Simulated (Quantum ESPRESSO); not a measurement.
## Band-structure run of GaAs (part 1 of 2)

The run: band-structure run of GaAs (4 atoms in the cell). Method and program: Kohn-Sham DFT of a periodic cell, PBEsol, GBRV 1.5 PBEsol, no spin polarisation (Quantum ESPRESSO 7.5).

The structure derives from a Materials Project entry.

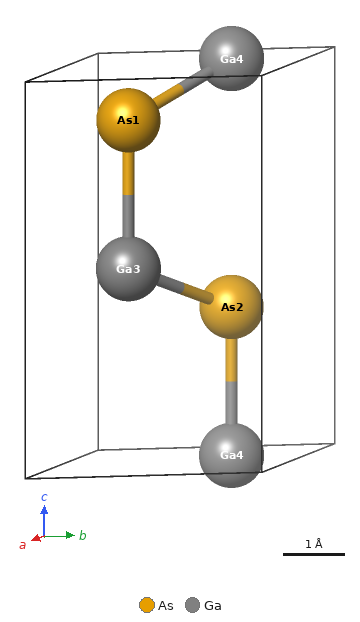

**Figure 1.** The structure (ball-and-stick view of the cell of the calculation, seen slightly off an axis; atoms are numbered from 1 in the order of the input).

Summary:

```json
{"quantity": "outcome", "value": "converged"}
{"quantity": "space group (tolerance 0.01 Å)", "value": "P6₃mc (186)"}
{"quantity": "electrons treated", "value": "48"}
{"quantity": "free energy", "value": "−12381.7513 eV"}
{"quantity": "Fermi energy of the self-consistent step", "value": "7.391 eV"}
{"quantity": "gap on the k-point mesh", "value": "0.40 eV"}
{"quantity": "gap on the band path", "value": "0.40 eV"}
{"quantity": "pressure", "value": "−0.09 GPa"}
{"quantity": "largest force (length of the vector)", "value": "0.008 eV/Å"}
{"quantity": "hardware", "value": "2 threads of Intel Xeon @ 2.50GHz (Skylake/Cascade Lake), 32 GiB of memory available, shared host"}
{"quantity": "wall time", "value": "5 min (CPU time 10 min)"}
{"quantity": "peak memory", "value": "0.56 GiB"}
```

The input:
```
&CONTROL
  calculation = 'scf'
  prefix = 'pwscf'
  outdir = './tmp'
  pseudo_dir = './pseudo'
  tprnfor = .true.
  tstress = .true.
  disk_io = 'low'
/
&SYSTEM
  ibrav = 0
  celldm(1) = 8
  nat = 4
  ntyp = 2
  ecutwfc = 56
  ecutrho = 448
  nbnd = 33
  occupations = 'smearing'
  smearing = 'fd'
  degauss = 0.00367493
/
&ELECTRONS
  conv_thr = 8d-10
  electron_maxstep = 120
  mixing_beta = 0.5
/
ATOMIC_SPECIES
As    74.9216 as_pbesol_v1.uspp.F.UPF
Ga    69.7230 ga_pbesol_v1.4.uspp.F.UPF
CELL_PARAMETERS alat
  0.9433490239464   0.0000000000000   0.0000000000000
 -0.4716745119732   0.8169642193676   0.0000000000000
  0.0000000000000   0.0000000000000   1.5557428244976
ATOMIC_POSITIONS crystal
As     0.6666666667    0.3333333333    0.8740159000
As     0.3333333333    0.6666666667    0.3740159000
Ga     0.6666666667    0.3333333333    0.4999841000
Ga     0.3333333333    0.6666666667    0.9999841000
K_POINTS automatic
8 8 4 0 0 0
```

File bands.in:
```
&CONTROL
  calculation = 'bands'
  prefix = 'pwscf'
  outdir = './tmp'
  pseudo_dir = './pseudo'
  disk_io = 'low'
  verbosity = 'high'
/
&SYSTEM
  ibrav = 0
  celldm(1) = 8
  nat = 4
  ntyp = 2
  ecutwfc = 56
  ecutrho = 448
  nbnd = 33
  occupations = 'smearing'
  smearing = 'fd'
  degauss = 0.00367493
/
&ELECTRONS
  conv_thr = 1d-08
  electron_maxstep = 120
  mixing_beta = 0.5
  diago_full_acc = .true.
  startingwfc = 'random'
/
ATOMIC_SPECIES
As    74.9216 as_pbesol_v1.uspp.F.UPF
Ga    69.7230 ga_pbesol_v1.4.uspp.F.UPF
CELL_PARAMETERS alat
  0.9433490239464   0.0000000000000   0.0000000000000
 -0.4716745119732   0.8169642193676   0.0000000000000
  0.0000000000000   0.0000000000000   1.5557428244976
ATOMIC_POSITIONS crystal
As     0.6666666667    0.3333333333    0.8740159000
As     0.3333333333    0.6666666667    0.3740159000
Ga     0.6666666667    0.3333333333    0.4999841000
Ga     0.3333333333    0.6666666667    0.9999841000
K_POINTS crystal
60
 0.0000000000  0.0000000000  0.0000000000 1
 0.0625000000  0.0000000000  0.0000000000 1
 0.1250000000  0.0000000000  0.0000000000 1
 0.1875000000  0.0000000000  0.0000000000 1
 0.2500000000  0.0000000000  0.0000000000 1
 0.3125000000  0.0000000000  0.0000000000 1
 0.3750000000  0.0000000000  0.0000000000 1
 0.4375000000  0.0000000000  0.0000000000 1
 0.5000000000  0.0000000000  0.0000000000 1
 0.4583333333  0.0833333333  0.0000000000 1
 0.4166666667  0.1666666667  0.0000000000 1
 0.3750000000  0.2500000000  0.0000000000 1
 0.3333333333  0.3333333333  0.0000000000 1
 0.2962962963  0.2962962963  0.0000000000 1
 0.2592592593  0.2592592593  0.0000000000 1
 0.2222222222  0.2222222222  0.0000000000 1
 0.1851851852  0.1851851852  0.0000000000 1
 0.1481481481  0.1481481481  0.0000000000 1
 0.1111111111  0.1111111111  0.0000000000 1
 0.0740740741  0.0740740741  0.0000000000 1
 0.0370370370  0.0370370370  0.0000000000 1
 0.0000000000  0.0000000000  0.0000000000 1
 0.0000000000  0.0000000000  0.1250000000 1
 0.0000000000  0.0000000000  0.2500000000 1
 0.0000000000  0.0000000000  0.3750000000 1
 0.0000000000  0.0000000000  0.5000000000 1
 0.0625000000  0.0000000000  0.5000000000 1
 0.1250000000  0.0000000000  0.5000000000 1
 0.1875000000  0.0000000000  0.5000000000 1
 0.2500000000  0.0000000000  0.5000000000 1
 0.3125000000  0.0000000000  0.5000000000 1
 0.3750000000  0.0000000000  0.5000000000 1
 0.4375000000  0.0000000000  0.5000000000 1
 0.5000000000  0.0000000000  0.5000000000 1
 0.4666666667  0.0666666667  0.5000000000 1
 0.4333333333  0.1333333333  0.5000000000 1
 0.4000000000  0.2000000000  0.5000000000 1
 0.3666666667  0.2666666667  0.5000000000 1
 0.3333333333  0.3333333333  0.5000000000 1
 0.3030303030  0.3030303030  0.5000000000 1
 0.2727272727  0.2727272727  0.5000000000 1
 0.2424242424  0.2424242424  0.5000000000 1
 0.2121212121  0.2121212121  0.5000000000 1
 0.1818181818  0.1818181818  0.5000000000 1
 0.1515151515  0.1515151515  0.5000000000 1
 0.1212121212  0.1212121212  0.5000000000 1
 0.0909090909  0.0909090909  0.5000000000 1
 0.0606060606  0.0606060606  0.5000000000 1
 0.0303030303  0.0303030303  0.5000000000 1
 0.0000000000  0.0000000000  0.5000000000 1
 0.5000000000  0.0000000000  0.5000000000 1
 0.5000000000  0.0000000000  0.3750000000 1
 0.5000000000  0.0000000000  0.2500000000 1
 0.5000000000  0.0000000000  0.1250000000 1
 0.5000000000  0.0000000000  0.0000000000 1
 0.3333333333  0.3333333333  0.0000000000 1
 0.3333333333  0.3333333333  0.1250000000 1
 0.3333333333  0.3333333333  0.2500000000 1
 0.3333333333  0.3333333333  0.3750000000 1
 0.3333333333  0.3333333333  0.5000000000 1
```

Launch command:
```bash
OMP_NUM_THREADS=1 mpirun -n 2 pw.x -nk 2 -in pw.in > pw.out
OMP_NUM_THREADS=1 mpirun -n 2 pw.x -nk 2 -in bands.in > bands.out
```

The program's output:
```
This program is part of the open-source Quantum ESPRESSO suite
     for quantum simulation of materials; please cite
         "P. Giannozzi et al., J. Phys.:Condens. Matter 21 395502 (2009);
         "P. Giannozzi et al., J. Phys.:Condens. Matter 29 465901 (2017);
         "P. Giannozzi et al., J. Chem. Phys. 152 154105 (2020);
          URL
     in publications or presentations arising from this work. More details at

     Message from routine setup:
     using ibrav=0 with symmetry is DISCOURAGED, use correct ibrav instead

     K-points division:     npool     =       2
     Subspace diagonalization in iterative solution of the eigenvalue problem:
     a serial algorithm will be used

     G-vector sticks info
     --------------------
     sticks:   dense  smooth     PW     G-vecs:    dense   smooth      PW
     Sum        1765     871    253                98315    34589    5431

     Using Slab Decomposition

     bravais-lattice index     =            0
     lattice parameter (alat)  =       8.0000  a.u.
     unit-cell volume          =     613.8796 (a.u.)^3
     number of atoms/cell      =            4
     number of atomic types    =            2
     number of electrons       =        48.00
     number of Kohn-Sham states=           33
     kinetic-energy cutoff     =      56.0000  Ry
     charge density cutoff     =     448.0000  Ry
     scf convergence threshold =      8.0E-10
     mixing beta               =       0.5000
     number of iterations used =            8  plain     mixing
     Exchange-correlation= SLA  PW   PSX  PSC
                           (   1   4  10   8   0   0   0)

     celldm(1)=   8.000000  celldm(2)=   0.000000  celldm(3)=   0.000000
     celldm(4)=   0.000000  celldm(5)=   0.000000  celldm(6)=   0.000000

     crystal axes: (cart. coord. in units of alat)
               a(1) = (   0.943349   0.000000   0.000000 )
               a(2) = (  -0.471675   0.816964   0.000000 )
               a(3) = (   0.000000   0.000000   1.555743 )

     reciprocal axes: (cart. coord. in units 2 pi/alat)
               b(1) = (  1.060053  0.612022 -0.000000 )
               b(2) = (  0.000000  1.224044  0.000000 )
               b(3) = (  0.000000 -0.000000  0.642780 )

     PseudoPot. # 1 for As read from file:
     as_pbesol_v1.uspp.F.UPF
     Pseudo is Ultrasoft + core correction, Zval =  5.0
     Generated by new atomic code, or converted to UPF format
     Using radial grid of  875 points,  6 beta functions with:
                l(1) =   0
                l(2) =   0
                l(3) =   1
                l(4) =   1
                l(5) =   2
                l(6) =   2
     Q(r) pseudized with  8 coefficients,  rinner =    1.300   1.300   1.300
                                                       1.300   1.300

     PseudoPot. # 2 for Ga read from file:
     ga_pbesol_v1.4.uspp.F.UPF
     Pseudo is Ultrasoft + core correction, Zval = 19.0
     Generated by new atomic code, or converted to UPF format
     Using radial grid of  871 points,  6 beta functions with:
                l(1) =   0
                l(2) =   0
                l(3) =   1
                l(4) =   1
                l(5) =   2
                l(6) =   2
     Q(r) pseudized with  8 coefficients,  rinner =    1.250   1.250   1.250
                                                       1.250   1.250

     atomic species   valence    mass     pseudopotential
     As                5.00    74.92160     As( 1.00)
     Ga               19.00    69.72300     Ga( 1.00)

     12 Sym. Ops. (no inversion) found ( 6 have fractional translation)

   Cartesian axes

     site n.     atom                  positions (alat units)
         1        As     tau(   1) = (   0.4716745   0.2723214   1.3597440  )
         2        As     tau(   2) = (  -0.0000000   0.5446428   0.5818726  )
         3        Ga     tau(   3) = (   0.4716745   0.2723214   0.7778467  )
         4        Ga     tau(   4) = (  -0.0000000   0.5446428   1.5557181  )

     number of k points=    30  Fermi-Dirac smearing, width (Ry)=  0.0037
                       cart. coord. in units 2pi/alat
        k(    1) = (   0.0000000   0.0000000   0.0000000), wk =   0.0078125
        k(    2) = (   0.0000000   0.0000000   0.1606949), wk =   0.0156250
        k(    3) = (   0.0000000   0.0000000  -0.3213899), wk =   0.0078125
        k(    4) = (   0.0000000   0.1530055   0.0000000), wk =   0.0468750
        k(    5) = (   0.0000000   0.1530055   0.1606949), wk =   0.0937500
        k(    6) = (   0.0000000   0.1530055  -0.3213899), wk =   0.0468750
        k(    7) = (   0.0000000   0.3060110   0.0000000), wk =   0.0468750
        k(    8) = (   0.0000000   0.3060110   0.1606949), wk =   0.0937500
        k(    9) = (   0.0000000   0.3060110  -0.3213899), wk =   0.0468750
        k(   10) = (   0.0000000   0.4590164   0.0000000), wk =   0.0468750
        k(   11) = (   0.0000000   0.4590164   0.1606949), wk =   0.0937500
        k(   12) = (   0.0000000   0.4590164  -0.3213899), wk =   0.0468750
        k(   13) = (   0.0000000  -0.6120219   0.0000000), wk =   0.0234375
        k(   14) = (   0.0000000  -0.6120219   0.1606949), wk =   0.0468750
        k(   15) = (   0.0000000  -0.6120219  -0.3213899), wk =   0.0234375
        k(   16) = (   0.1325066   0.2295082   0.0000000), wk =   0.0468750
        k(   17) = (   0.1325066   0.2295082   0.1606949), wk =   0.0937500
        k(   18) = (   0.1325066   0.2295082  -0.3213899), wk =   0.0468750
        k(   19) = (   0.1325066   0.3825137   0.0000000), wk =   0.0937500
        k(   20) = (   0.1325066   0.3825137   0.1606949), wk =   0.1875000
        k(   21) = (   0.1325066   0.3825137  -0.3213899), wk =   0.0937500
        k(   22) = (   0.1325066   0.5355192   0.0000000), wk =   0.0937500
        k(   23) = (   0.1325066   0.5355192   0.1606949), wk =   0.1875000
        k(   24) = (   0.1325066   0.5355192  -0.3213899), wk =   0.0937500
        k(   25) = (   0.2650133   0.4590164   0.0000000), wk =   0.0468750
        k(   26) = (   0.2650133   0.4590164   0.1606949), wk =   0.0937500
        k(   27) = (   0.2650133   0.4590164  -0.3213899), wk =   0.0468750
        k(   28) = (   0.2650133   0.6120219   0.0000000), wk =   0.0468750
        k(   29) = (   0.2650133   0.6120219   0.1606949), wk =   0.0937500
        k(   30) = (   0.2650133   0.6120219  -0.3213899), wk =   0.0468750

     Dense  grid:    98315 G-vectors     FFT dimensions: (  54,  54,  90)

     Smooth grid:    34589 G-vectors     FFT dimensions: (  36,  36,  60)

     Initial potential from superposition of free atoms

     starting charge      45.9995, renormalised to      48.0000
     Starting wfcs are   32 randomized atomic wfcs +    1 random wfcs

     Self-consistent Calculation

     iteration #  1     ecut=    56.00 Ry     beta= 0.50
     Davidson diagonalization with overlap
     ethr =  1.00E-02,  avg # of iterations =  5.7

     total energy              =    -902.86269284 Ry
     estimated scf accuracy    <      14.03407648 Ry

     iteration #  2     ecut=    56.00 Ry     beta= 0.50
     Davidson diagonalization with overlap
     ethr =  1.00E-02,  avg # of iterations =  3.0

     total energy              =    -909.63004467 Ry
     estimated scf accuracy    <       4.75357798 Ry

     iteration #  3     ecut=    56.00 Ry     beta= 0.50
     Davidson diagonalization with overlap
     ethr =  9.90E-03,  avg # of iterations =  2.0

     total energy              =    -910.02700430 Ry
     estimated scf accuracy    <       0.39847678 Ry

     iteration #  4     ecut=    56.00 Ry     beta= 0.50
     Davidson diagonalization with overlap
     ethr =  8.30E-04,  avg # of iterations =  2.0

     total energy              =    -910.02446082 Ry
     estimated scf accuracy    <       0.06454523 Ry

     iteration #  5     ecut=    56.00 Ry     beta= 0.50
     Davidson diagonalization with overlap
     ethr =  1.34E-04,  avg # of iterations =  2.7

     total energy              =    -910.04156301 Ry
     estimated scf accuracy    <       0.00054058 Ry

     iteration #  6     ecut=    56.00 Ry     beta= 0.50
     Davidson diagonalization with overlap
     ethr =  1.13E-06,  avg # of iterations =  8.2

     total energy              =    -910.04191195 Ry
     estimated scf accuracy    <       0.00004686 Ry

     iteration #  7     ecut=    56.00 Ry     beta= 0.50
     Davidson diagonalization with overlap
     ethr =  9.76E-08,  avg # of iterations =  2.9

     total energy              =    -910.04192887 Ry
     estimated scf accuracy    <       0.00001036 Ry

     iteration #  8     ecut=    56.00 Ry     beta= 0.50
     Davidson diagonalization with overlap
     ethr =  2.16E-08,  avg # of iterations =  3.9

     total energy              =    -910.04193331 Ry
     estimated scf accuracy    <       0.00000439 Ry

     iteration #  9     ecut=    56.00 Ry     beta= 0.50
     Davidson diagonalization with overlap
     ethr =  9.15E-09,  avg # of iterations =  2.3

     total energy              =    -910.04193430 Ry
     estimated scf accuracy    <       0.00000002 Ry

     iteration # 10     ecut=    56.00 Ry     beta= 0.50
     Davidson diagonalization with overlap
     ethr =  3.47E-11,  avg # of iterations =  6.9

     total energy              =    -910.04193443 Ry
     estimated scf accuracy    <          9.9E-09 Ry

     iteration # 11     ecut=    56.00 Ry     beta= 0.50
     Davidson diagonalization with overlap
     ethr =  2.07E-11,  avg # of iterations =  2.0

     total energy              =    -910.04193442 Ry
     estimated scf accuracy    <       0.00000002 Ry

     iteration # 12     ecut=    56.00 Ry     beta= 0.50
     Davidson diagonalization with overlap
     ethr =  2.07E-11,  avg # of iterations =  2.0

     End of self-consistent calculation

          k = 0.0000 0.0000 0.0000 (  4283 PWs)   bands (ev):
```
